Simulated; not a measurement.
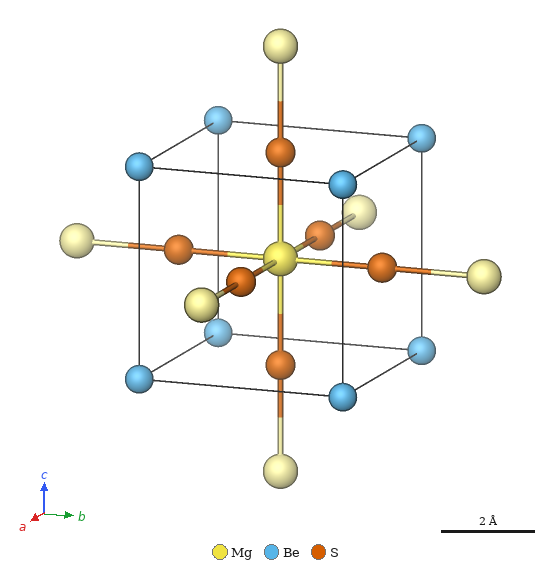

Structure drawing (ball-and-stick), viewed slightly off an axis. Thin lines show the conventional unit cell, with boundary atoms drawn in all their periodic places. Bonded atoms from the next cells complete the picture, in fainter colours. Cell: a = 4.74 Å, b = 4.74 Å, c = 4.74 Å, α = 90.00°, β = 90.00°, γ = 90.00°.

The structure was taken from a structure type filled with these elements by a generator (whether the compound takes this form wasn't checked). Earlier steps of the study, as a rule a relaxation of our own, may have changed the cell and positions, so they can lie some per cent off the listed ones. It was the input of a calculation with the program.

In words:

Its composition is MgBeS$_{3}$. The lattice is primitive cubic and the space group Pm-3m (No. 221). The structure is of the kind named cubic perovskite with the larger cation on the octahedral site (an inverted filling). With Z = 1, the cell contains 1 Mg, 1 Be, 3 S. The neighbours of Mg are six S in an octahedral arrangement at about 2.4 Å. S is linked to two Mg in a linear arrangement at about 2.4 Å. The bonds build a three-dimensional framework; Be atoms stand without bonds in the drawing.

The numbers come from an electronic-structure code, DFT PBE, scalar-relativistic, plane waves, PAW, using plane waves up to 420 eV, k-points on an 8×8×8 grid, Gaussian smearing of 0.1 eV, no spin polarisation.

Is it conducting or gapped at this level?

A metal: bands cross the Fermi level.

How are the electrons shared out in a Bader analysis?

Mg +1.66 e; Be +0.89 e; S -0.85 e.

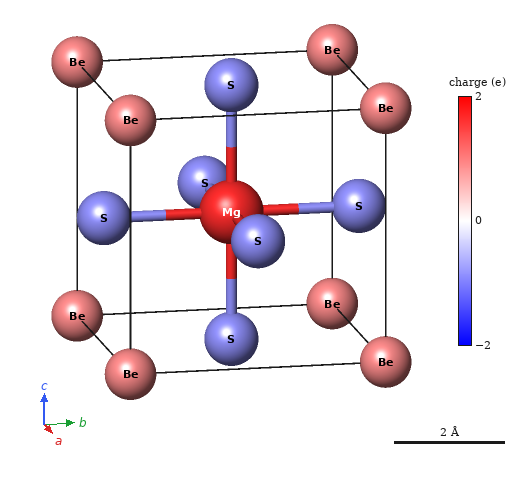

The atoms coloured by those charges. The run's cell of 5 atoms is drawn.

Are forces and stress small enough to call this relaxed?

Yes. All forces vanish to within 0.01 eV/Å. The pressure is 0.0 GPa, close to zero.

The PBE single point behind this (5 atoms in its input) took 29 s (wall time) on one thread of Arm Neoverse V2, with a peak memory of 0.4 GiB. Launch command: `dft run input.yaml --threads 1 --pin off --max-ram 2560MiB --backend cpu --events-out ev --progress --plain --runs-dir out`. The host was shared with other jobs. The program was a development build.
